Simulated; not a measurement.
## AlN (F-43m): Bi_Al, q = −1

One charge state (−1) of a substitutional impurity in AlN (F-43m), run in a cell of 54 host atoms with 1 Al taken out and 1 Bi put in.

Calculated with an electronic-structure code; plane-wave PAW DFT, r2SCAN; relaxation and single points of a defect supercell at fixed charge in a uniform background.

### 1. Starting point

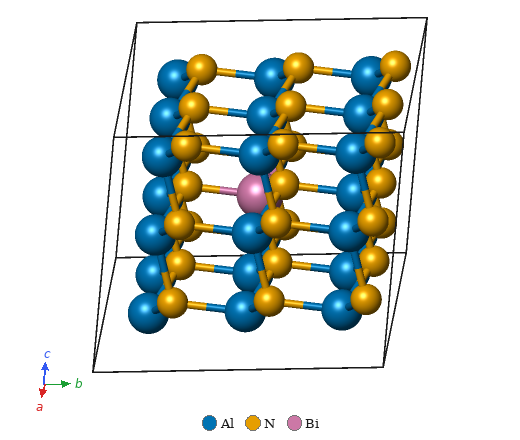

The starting structure, seen from a free direction (aluminium blue, nitrogen orange, bismuth pink).

The cell holds 54 atoms: 26 Al, 27 N and 1 Bi. Cell: a = 9.269 Å, b = 9.269 Å, c = 9.269 Å, α = 60.0°, β = 60.0°, γ = 60.0°. It derives from AlN (space group F-43m). Nearest the centre at fractional (0.333, 0.667, 0.667): Bi35 at 0.00 Å, N34 at 1.89 Å, N30 at 1.89 Å, N18 at 1.89 Å, N36 at 1.89 Å, Al23 at 3.09 Å, Al31 at 3.09 Å, Al5 at 3.09 Å. The cell carries charge −1.

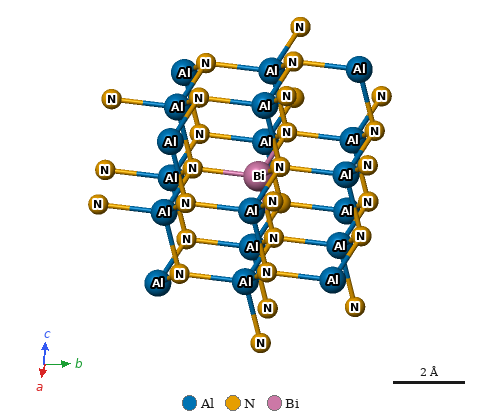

The atoms within 5 Å of the centre.

As a file:

```xyz
54
Lattice="0.0000 6.5542 6.5542 6.5542 0.0000 6.5542 6.5542 6.5542 0.0000" Properties=species:S:1:pos:R:3 pbc="T T T"
Al    0.0000    0.0000    0.0000
N     1.0924    1.0924    1.0924
Al    2.1847    2.1847    0.0000
N     3.2771    3.2771    1.0924
Al    4.3695    4.3695    0.0000
N     5.4618    5.4618    1.0924
Al    2.1847    0.0000    2.1847
N     3.2771    1.0924    3.2771
Al    4.3695    2.1847    2.1847
N     5.4618    3.2771    3.2771
Al    6.5542    4.3695    2.1847
N     7.6466    5.4618    3.2771
Al    4.3695    0.0000    4.3695
N     5.4618    1.0924    5.4618
Al    6.5542    2.1847    4.3695
N     7.6466    3.2771    5.4618
Al    8.7389    4.3695    4.3695
N     9.8313    5.4618    5.4618
Al    0.0000    2.1847    2.1847
N     1.0924    3.2771    3.2771
Al    2.1847    4.3695    2.1847
N     3.2771    5.4618    3.2771
Al    4.3695    6.5542    2.1847
N     5.4618    7.6466    3.2771
Al    2.1847    2.1847    4.3695
N     3.2771    3.2771    5.4618
Al    4.3695    4.3695    4.3695
N     5.4618    5.4618    5.4618
Al    6.5542    6.5542    4.3695
N     7.6466    7.6466    5.4618
Al    4.3695    2.1847    6.5542
N     5.4618    3.2771    7.6466
Al    6.5542    4.3695    6.5542
N     7.6466    5.4618    7.6466
Bi    8.7389    6.5542    6.5542
N     9.8313    7.6466    7.6466
Al    0.0000    4.3695    4.3695
N     1.0924    5.4618    5.4618
Al    2.1847    6.5542    4.3695
N     3.2771    7.6466    5.4618
Al    4.3695    8.7389    4.3695
N     5.4618    9.8313    5.4618
Al    2.1847    4.3695    6.5542
N     3.2771    5.4618    7.6466
Al    4.3695    6.5542    6.5542
N     5.4618    7.6466    7.6466
Al    6.5542    8.7389    6.5542
N     7.6466    9.8313    7.6466
Al    4.3695    4.3695    8.7389
N     5.4618    5.4618    9.8313
Al    6.5542    6.5542    8.7389
N     7.6466    7.6466    9.8313
Al    8.7389    8.7389    8.7389
N     9.8313    9.8313    9.8313
```

Known beforehand: the electronic dielectric constant, 4.64, and the static one, 8.51, computed on the host (DFPT, PBEsol, on the r2SCAN cell), and a cell off the functional's own equilibrium shifts the ionic part.

The cell's shortest repeat is 9.3 Å.

The total moment is held at 1 μB.

### 2. Relaxation, r2SCAN

Each atom starts 0.05 Å or so off its site in a random direction: a symmetric start keeps its symmetry, and would miss off-centre moves and Jahn–Teller distortions. Forces are taken at one point at (¼, ¼, ¼). The cell holds 1 electron more than the neutral one, with a uniform background that keeps it neutral on the whole. The electron count is odd, so at least one spin is unpaired; this run locks the moment at 1 μB.

Contents of qm1_M1.relax/input.yaml:

```yaml
crystal:
  lattice:
    - [0.0, 6.55418986, 6.55418986]
    - [6.55418986, 0.0, 6.55418986]
    - [6.55418986, 6.55418986, 0.0]
  atoms:
    - { symbol: Al, position: [0.0, 0.0, 0.0] }
    - { symbol: "N", position: [0.08333333, 0.08333333, 0.08333333] }
    - { symbol: Al, position: [0.0, 0.0, 0.33333333] }
    - { symbol: "N", position: [0.08333333, 0.08333333, 0.41666667] }
    - { symbol: Al, position: [0.0, 0.0, 0.66666667] }
    - { symbol: "N", position: [0.08333333, 0.08333333, 0.75] }
    - { symbol: Al, position: [0.0, 0.33333333, 0.0] }
    - { symbol: "N", position: [0.08333333, 0.41666667, 0.08333333] }
    - { symbol: Al, position: [0.0, 0.33333333, 0.33333333] }
    - { symbol: "N", position: [0.08333333, 0.41666667, 0.41666667] }
    - { symbol: Al, position: [0.0, 0.33333333, 0.66666667] }
    - { symbol: "N", position: [0.08333333, 0.41666667, 0.75] }
    - { symbol: Al, position: [0.0, 0.66666667, 0.0] }
    - { symbol: "N", position: [0.08333333, 0.75, 0.08333333] }
    - { symbol: Al, position: [0.0, 0.66666667, 0.33333333] }
    - { symbol: "N", position: [0.08333333, 0.75, 0.41666667] }
    - { symbol: Al, position: [0.0, 0.66666667, 0.66666667] }
    - { symbol: "N", position: [0.08333333, 0.75, 0.75] }
    - { symbol: Al, position: [0.33333333, 0.0, 0.0] }
    - { symbol: "N", position: [0.41666667, 0.08333333, 0.08333333] }
    - { symbol: Al, position: [0.33333333, 0.0, 0.33333333] }
    - { symbol: "N", position: [0.41666667, 0.08333333, 0.41666667] }
    - { symbol: Al, position: [0.33333333, 0.0, 0.66666667] }
    - { symbol: "N", position: [0.41666667, 0.08333333, 0.75] }
    - { symbol: Al, position: [0.33333333, 0.33333333, 0.0] }
    - { symbol: "N", position: [0.41666667, 0.41666667, 0.08333333] }
    - { symbol: Al, position: [0.33333333, 0.33333333, 0.33333333] }
    - { symbol: "N", position: [0.41666667, 0.41666667, 0.41666667] }
    - { symbol: Al, position: [0.33333333, 0.33333333, 0.66666667] }
    - { symbol: "N", position: [0.41666667, 0.41666667, 0.75] }
    - { symbol: Al, position: [0.33333333, 0.66666667, 0.0] }
    - { symbol: "N", position: [0.41666667, 0.75, 0.08333333] }
    - { symbol: Al, position: [0.33333333, 0.66666667, 0.33333333] }
    - { symbol: "N", position: [0.41666667, 0.75, 0.41666667] }
    - { symbol: Bi, position: [0.33333333, 0.66666667, 0.66666667] }
    - { symbol: "N", position: [0.41666667, 0.75, 0.75] }
    - { symbol: Al, position: [0.66666667, 0.0, 0.0] }
    - { symbol: "N", position: [0.75, 0.08333333, 0.08333333] }
    - { symbol: Al, position: [0.66666667, 0.0, 0.33333333] }
    - { symbol: "N", position: [0.75, 0.08333333, 0.41666667] }
    - { symbol: Al, position: [0.66666667, 0.0, 0.66666667] }
    - { symbol: "N", position: [0.75, 0.08333333, 0.75] }
    - { symbol: Al, position: [0.66666667, 0.33333333, 0.0] }
    - { symbol: "N", position: [0.75, 0.41666667, 0.08333333] }
    - { symbol: Al, position: [0.66666667, 0.33333333, 0.33333333] }
    - { symbol: "N", position: [0.75, 0.41666667, 0.41666667] }
    - { symbol: Al, position: [0.66666667, 0.33333333, 0.66666667] }
    - { symbol: "N", position: [0.75, 0.41666667, 0.75] }
    - { symbol: Al, position: [0.66666667, 0.66666667, 0.0] }
    - { symbol: "N", position: [0.75, 0.75, 0.08333333] }
    - { symbol: Al, position: [0.66666667, 0.66666667, 0.33333333] }
    - { symbol: "N", position: [0.75, 0.75, 0.41666667] }
    - { symbol: Al, position: [0.66666667, 0.66666667, 0.66666667] }
    - { symbol: "N", position: [0.75, 0.75, 0.75] }
  host:
    repeats: [3, 3, 3]
    atoms:
      - { symbol: Al, position: [0.0, 0.0, 0.0] }
      - { symbol: "N", position: [0.25, 0.25, 0.25] }
total_charge: -1
basis:
  ecutwfc: 500
  xc_grid: 2
hamiltonian:
  xc: r2scan
  pseudopotentials: { kind: paw, paw: { folder: soft_1 } }
kpoints:
  mp_grid: { grid: [1, 1, 1], shift: [0.25, 0.25, 0.25] }
magnetization:
  spin_polarized: true
  initial_magnetization: 1
  spin_locking: { lock_magnetization: hard }
scf:
  occupations: { method: fixed }
  max_iter: 60
output:
  forces: true
  charged_corrections:
    epsilon: 4.64
    static_epsilon: 8.51
    defect_position: [0.333333, 0.666667, 0.666667]
relax:
  f_tol: 0.02
  max_steps: 80
  random_displacement: { amplitude: 0.05, seed: 8691 }
checkpoint:
  write: "../qm1_M1.relax.run"
  compress: false
  write_wavefunctions: true
  write_every: 100000
```

Command:

```sh
$ dft run input.yaml --threads 4 --pin off --max-ram 7536MiB --backend cpu --events-out ev --progress --plain --runs-dir out
```

Numbers of over 12 decimals in the logs are rounded to 6 here.

The program printed:

```text
[... repeated set-up lines and file paths are left out, and long positions are rounded to six places ...]
Warning: This run holds its total moment fixed (magnetization.spin_locking.lock_magnetization: hard) and mixes its density by anderson or broyden (scf.mixing.algorithm, typed or taken by auto). [...]
Engine: dft, aarch64-unknown-linux-gnu
Pseudopotentials: kind: paw
Pseudopotential: Al, paw, valence charge 3, recommended cutoff 500 eV (meta_gga), soft_1/Al.paw
Pseudopotential: N, paw, valence charge 5, recommended cutoff 500 eV (meta_gga), soft_1/N.paw
Pseudopotential: Bi, paw, valence charge 15, recommended cutoff 500 eV (meta_gga), soft_1/Bi.paw
Functional definition: r2SCAN
  parameter k0 = 0.174
  parameter k1 = 0.065
  parameter a1 = 4.9479
  exchange = r2scan_x(k0 = k0, k1 = k1, a1 = a1)
  correlation = r2scan_c
Crystal: 54 atoms, lattice volume = 563.102 Å³
Basis set: ecut = 500 eV, 14331 PW (Γ), exchange–correlation on 144×144×144 points (8 copies of the dense FFT grid, shifted against one another)
Bands: 169, of which v1, the nominal top of the filled ones, is band 115 counted from 1 (114 counted from 0)
Symmetry: 1 space group operations
k-points: 1
Non-local potential: Al, projectors of the file, l = 0: 2, l = 1: 2, l = 2: 1
Non-local potential: N, projectors of the file, l = 0: 2, l = 1: 2, l = 2: 1
Non-local potential: Bi, projectors of the file, l = 0: 2, l = 1: 2, l = 2: 2, l = 3: 1
PAW form: soft (Blöchl's): semilocal exchange-correlation on the pseudo side does not see the compensation charge
PAW frozen core: Al, regenerated for the run's functional (the file was generated under x = pbe(κ = 0.804, μ = 0.219515), c = pbe(β = 0.066725))
PAW frozen core: N, regenerated for the run's functional (the file was generated under x = pbe(κ = 0.804, μ = 0.219515), c = pbe(β = 0.066725))
PAW frozen core: Bi, regenerated for the run's functional (the file was generated under x = pbe(κ = 0.804, μ = 0.219515), c = pbe(β = 0.066725))
PAW one-centre angular grid: Al, 302 points (default); XC on 160 Gauss nodes
PAW one-centre angular grid: N, 302 points (default); XC on 160 Gauss nodes
PAW one-centre angular grid: Bi, 590 points (default); XC on 160 Gauss nodes
Initial density: superposition of atomic densities (chi_scale 0.1, normalization cell, long waves kept (reshape's long-wave potential 0.03 eV rms))
Starting moments: Σ|m| = 1 μB on 54 of 54 sites
Initial wavefunctions: pseudopotential atomic-orbital guess
Functional: x = r2scan, c = r2scan; τ floored in thin density (d = 2e-4 eV/Å³)
SCF iter   1: F=—  HF=-36938.832223 eV  |F-HF|=—  |Δ(HF+E_count)|=         —  Δρ=6.71e-2 (↑6.57e-2 ↓6.71e-2)  dr2=1.24e2  dr2_τ=3.70e0  dr2_m=1.08e-2  M=1.000 μB ∫|m|=1.001 μB  β_m=1.20  ethr=3.10e-3  ⟨swp⟩=5.0  Hψ=1166  notcnv=0  defer=104
preconditioner: auto → Resta (q_TF=auto, 2.348 Å⁻¹)  ε∞=3.3  [insulator: Δε(μ)=0.039 eV  Ē_g=15.272 eV  n_scr=136 (ndim 8)  ℏωp=23.2 eV  f_vac=0.000  ε∞_Penn≈3.3]
spin=Collinear: Resta preconditioning applied to the charge; magnetization (m = ρ↑ − ρ↓) channel mixes plain (no charge-response kernel on spin).
SCF iter   2: F=—  HF=-36914.933079 eV  |F-HF|=—  |Δ(HF+E_count)|=    2.39e1  Δρ=3.48e-2 (↑3.46e-2 ↓3.48e-2)  dr2=3.36e1  dr2_τ=2.68e-1  dr2_m=1.99e-3  M=1.000 μB ∫|m|=1.111 μB  β_m=1.20  ethr=3.10e-3  ⟨swp⟩=3.0  Hψ=594  notcnv=0  defer=104  κ⁻¹=1.0e0(r=1)
SCF iter   3: F=—  HF=-36910.876140 eV  |F-HF|=—  |Δ(HF+E_count)|=    4.06e0  Δρ=1.74e-2 (↑1.74e-2 ↓1.74e-2)  dr2=4.11e0  dr2_τ=4.42e-2  dr2_m=5.70e-4  M=1.000 μB ∫|m|=1.238 μB  β_m=1.20  ethr=3.10e-3  ⟨swp⟩=3.0  Hψ=592  notcnv=0  defer=104  κ⁻¹=6.0e-2(r=2)
SCF iter   4: F=—  HF=-36911.286387 eV  |F-HF|=—  |Δ(HF+E_count)|=   4.10e-1  Δρ=1.16e-2 (↑1.16e-2 ↓1.16e-2)  dr2=1.49e0  dr2_τ=2.20e-2  dr2_m=1.41e-4  M=1.000 μB ∫|m|=1.234 μB  β_m=1.20  ethr=1.80e-3  ⟨swp⟩=2.0  Hψ=303  notcnv=0  defer=104  κ⁻¹=5.8e-3(r=3)
SCF iter   5: F=—  HF=-36911.454828 eV  |F-HF|=—  |Δ(HF+E_count)|=   1.68e-1  Δρ=1.40e-3 (↑1.40e-3 ↓1.39e-3)  dr2=3.08e-2  dr2_τ=9.66e-4  dr2_m=1.58e-4  M=1.000 μB ∫|m|=1.235 μB  β_m=1.20  ethr=6.49e-4  ⟨swp⟩=2.5  Hψ=366  notcnv=0  defer=104  κ⁻¹=1.2e-4(r=4)
SCF iter   6: F=—  HF=-36911.461935 eV  |F-HF|=—  |Δ(HF+E_count)|=   7.11e-3  Δρ=8.01e-4 (↑7.88e-4 ↓8.01e-4)  dr2=9.62e-3  dr2_τ=1.87e-4  dr2_m=5.94e-5  M=1.000 μB ∫|m|=1.243 μB  β_m=1.20  ethr=1.34e-5  ⟨swp⟩=2.5  Hψ=415  notcnv=0  defer=105  κ⁻¹=4.3e-5(r=5)
SCF iter   7: F=—  HF=-36911.464203 eV  |F-HF|=—  |Δ(HF+E_count)|=   2.27e-3  Δρ=3.61e-4 (↑3.61e-4 ↓3.49e-4)  dr2=1.78e-3  dr2_τ=2.14e-5  dr2_m=1.20e-5  M=1.000 μB ∫|m|=1.240 μB  β_m=1.20  ethr=4.20e-6  ⟨swp⟩=2.5  Hψ=537  notcnv=0  defer=105  κ⁻¹=2.4e-5(r=6)
SCF iter   8: F=—  HF=-36911.465210 eV  |F-HF|=—  |Δ(HF+E_count)|=   1.01e-3  Δρ=1.33e-4 (↑1.32e-4 ↓1.33e-4)  dr2=3.88e-4  dr2_τ=4.01e-6  dr2_m=2.06e-6  M=1.000 μB ∫|m|=1.233 μB  β_m=1.20  ethr=7.79e-7  ⟨swp⟩=2.0  Hψ=414  notcnv=0  defer=105  κ⁻¹=2.5e-6(r=7)
SCF iter   9: F=—  HF=-36911.465335 eV  |F-HF|=—  |Δ(HF+E_count)|=   1.25e-4  Δρ=5.48e-5 (↑5.47e-5 ↓5.48e-5)  dr2=6.68e-5  dr2_τ=1.43e-6  dr2_m=7.92e-7  M=1.000 μB ∫|m|=1.231 μB  β_m=1.20  ethr=1.70e-7  ⟨swp⟩=2.0  Hψ=441  notcnv=0  defer=105  κ⁻¹=6.0e-7(r=8)
[...]
relax step  26: F+E_penalty+E_count = -36918.84027063 eV  Δ(F+E_penalty+E_count) = -1.709e-3 eV  max|allowed force component| = 6.170e-2 eV/Å  Δτ_max = 0.0190 Å  (8 SCF iters, dr2 threshold 6.43e-7 eV, accepted)
[...]
relax step  27: F+E_penalty+E_count = -36918.84146243 eV  Δ(F+E_penalty+E_count) = -1.192e-3 eV  max|allowed force component| = 1.062e-2 eV/Å  Δτ_max = 0.0044 Å  (8 SCF iters, accepted)
NSCF: frozen V_eff on 1 k-points
the band table was solved once a step of the walk had ended and its energy, with any forces and stress, was formed, with the checks that follow a solve (1887 applications of the Hamiltonian). They found nothing against the state; [...]
iter 1 solved again at ethr=3.57e-12 eV; its pass at ethr=3.10e-3 eV (dr2=8.18e-9 eV) is discarded
SCF iter   1: F=—  HF=-36918.841462 eV  |F-HF|=—  |Δ(HF+E_count)|=         —  Δρ=8.76e-7 (↑8.76e-7 ↓8.71e-7)  dr2=8.16e-9  dr2_τ=1.21e-10  dr2_m=2.77e-11  M=1.000 μB ∫|m|=1.153 μB  β_m=1.20  ethr=3.57e-12  ⟨swp⟩=1.0  Hψ=944  notcnv=0
SCF iter   2: F=-36918.841462 eV  HF=-36918.841462 eV  |F-HF|=3.88e-9  |Δ(HF+E_count)|=   3.09e-9  Δρ=6.51e-7 (↑6.49e-7 ↓6.51e-7)  dr2=4.66e-9  dr2_τ=6.38e-11  dr2_m=1.59e-12  M=1.000 μB ∫|m|=1.153 μB  ethr=3.56e-12  ⟨swp⟩=2.0  Hψ=573  notcnv=0
SCF 28 converged in 2 iterations: F = -36918.841462 eV  dr2 = 4.66e-9
NSCF: frozen V_eff on 1 k-points
the band table was solved once a step of the walk had ended and its energy, with any forces and stress, was formed, with the checks that follow a solve (1296 applications of the Hamiltonian). They found nothing against the state; [...]
SCF converged after 2 iterations
Stability not checked: this state was not tested for a lower state beside it, because the mixer in use, unlike msr1, does not test its closes by its own steps (another_mixer; see scf.mixing.algorithm and scf.lower_state_search)
Magnetization: 1.0000 μB (115.0000 up, 114.0000 down)
Absolute magnetization: 1.1595 μB (∫|ρ↑−ρ↓|, with the PAW one-centre terms)
Spin contamination: 0.0075 ħ² per cell (⟨S²⟩ above its minimum at these occupations)
Per-site moments (μB) at R_I (Å): [(0.000305002, 0.780599), (0.00146864, 0.779260), (0.00108093, 0.772966), [... 51 left out ...]
Free energy (F): -36918.841462 eV
Harris-Foulkes:  -36918.841462 eV  (|F-HF|=3.88e-9)
Internal energy: -36918.841462 eV  (E = F + TS)
E sigma→0 (E₀):  -36918.841462 eV
Fermi energy:    10.783089 (↑ 10.783089, ↓ 9.761695) eV
--- Per-component energies (eV) ---
  E_band       = 299.166227
  E_kinetic    = 4538.992003
  E_local      = -7164.591349  (includes V_loc(G=0)·N_el)
  E_nonlocal   = 1584.879308
  E_hartree    = 2723.591214
  E_xc         = -2724.035018
  E_vxc        = -3318.034799  (∫ρ·V_xc dr)
  E_paw        = -26551.486562  (= ΣΔE_a)
  E_vpaw       = -967.901905  (= ΣTr[D̂ρ^β])
  E_aug_tail   = -0.000027  (compensation charges beyond the density's cutoff)
  E_vtau       = 178.640364  (kinetic-family band-sum trace: ∫τ·v_τ [+ j·A + Jᵃ·Aᵃ] dr)
  E_ewald      = -9324.705333
  E_core_change = -1.485699  (= ΣΔE_core)
  E_smearing   = -0.000000  (= −TS)
  E_closure    = 0.000000  (closes the sum)
  E_deformation_potential = -17.669335  (in the stress; not in F)
  Σ components = -36918.841462   (vs F -36918.841462, Δ=0.00e0)
--- Forces (eV/Å), atoms counted from 1 ---
  atom   1  Al    -0.00133315     0.00095733     0.00079627
  atom   2  N      0.00182029    -0.00070709     0.00210708
  [... 2 atoms left out ...]
  atom   5  Al     0.00644025    -0.00715954    -0.00092352
  [... 7 atoms left out ...]
  atom  13  Al    -0.00057404    -0.00833437    -0.00009575
  [... 4 atoms left out ...]
  atom  18  N     -0.00246653     0.00491879    -0.00980451
  [... 4 atoms left out ...]
  atom  23  Al     0.00934603    -0.00050716     0.00612194
  [... 6 atoms left out ...]
  atom  30  N      0.00550278     0.00004333    -0.00676676
  atom  31  Al     0.00814497     0.00751671     0.00016458
  [... 2 atoms left out ...]
  atom  34  N     -0.00329649    -0.00001854     0.01005528
  atom  35  Bi     0.00146226     0.00273890    -0.00853563
  atom  36  N     -0.00693129    -0.00422693    -0.00483528
  [... 16 atoms left out ...]
  atom  53  Al    -0.00031262     0.00697816     0.00468554
  [... 1 atom left out ...]
  max |Σ_I F_I| component: 1.33e-2 eV/Å
--- Charged-cell corrections in eV (Makov–Payne, q = -1.000 e, ε = 8.510) ---
  F (periodic)     = -36918.841462  (uncorrected; the corrections below are reported, never added to it)
  E_corr1          = +0.295917  (monopole, q²α_M/2εL)
  F Makov-Payne    = -36918.545546  (F + E_corr1; no measured alignment; for a localised charge, not one spread in a band: unchecked)
  no potential alignment in this run, which stands beside a crystal: run the host's input off dft write-host-input, and read the two finished runs by dft place-levels (neither reads a slab, a wire or a sheet, whose cell leaves a vacuum)
--- Band table (eV) ---
  k-point 0 ↑: bands = ["-13.8745", "-13.8740", "-13.7308", "-13.7066", [... 161 left out ...] "18.8840", "18.8849", "18.9852", "19.2185"]
  k-point 0 ↓: bands = ["-13.8550", "-13.8545", "-13.6578", "-13.6525", [... 161 left out ...] "18.9490", "18.9499", "19.0575", "19.2636"]
--- Relaxed structure (27 steps of the walk, 21 accepted, 0 SCFs on fresh bases) ---
  F+E_penalty+E_count = -36918.84146243 eV   max|allowed force component| = 1.062e-2 eV/Å
  atoms:
    - { symbol: Al, position: [-0.001097, -0.000322, 0.000110] }
    - { symbol: N, position: [0.082335, 0.083453, 0.083887] }
    [... 2 atoms left out ...]
    - { symbol: Al, position: [-0.008498, 0.005865, 0.669147] }
    [... 7 atoms left out ...]
    - { symbol: Al, position: [-0.008541, 0.668700, 0.006375] }
    [... 4 atoms left out ...]
    - { symbol: N, position: [0.029805, 0.770309, 0.770718] }
    [... 4 atoms left out ...]
    - { symbol: Al, position: [0.332995, 0.002244, 0.668110] }
    [... 6 atoms left out ...]
    - { symbol: N, position: [0.435565, 0.364536, 0.770717] }
    - { symbol: Al, position: [0.332984, 0.667677, 0.002687] }
    [... 2 atoms left out ...]
    - { symbol: N, position: [0.435459, 0.770212, 0.365070] }
    - { symbol: Bi, position: [0.322363, 0.657104, 0.657504] }
    - { symbol: N, position: [0.428937, 0.763667, 0.764107] }
    [... 16 atoms left out ...]
    - { symbol: Al, position: [0.667537, 0.667698, 0.668119] }
    [... 1 atom left out ...]
```

It took 9.1 min on 4 threads of Arm Neoverse V1, shared host; peak memory 1.9 GiB; 36 min of CPU time.

[end of part 1 of 2]

[Logs are printed without paths, hosts, clocks, repeated set-up lines and the standing remarks that a program may print on its own settings, such as how far it seeks lower states.]

[Hosts, paths, dates, database ids (printed as entryN), source tags and the programs' standing remarks are cut or masked in the printed files.]

[A defect's name tells the site on which it was built; relaxed atoms can leave that site.]

[For some hosts the program warned that the k-mesh of the response run may be too coarse for force constants and the static dielectric constant; such warnings are not shown here.]
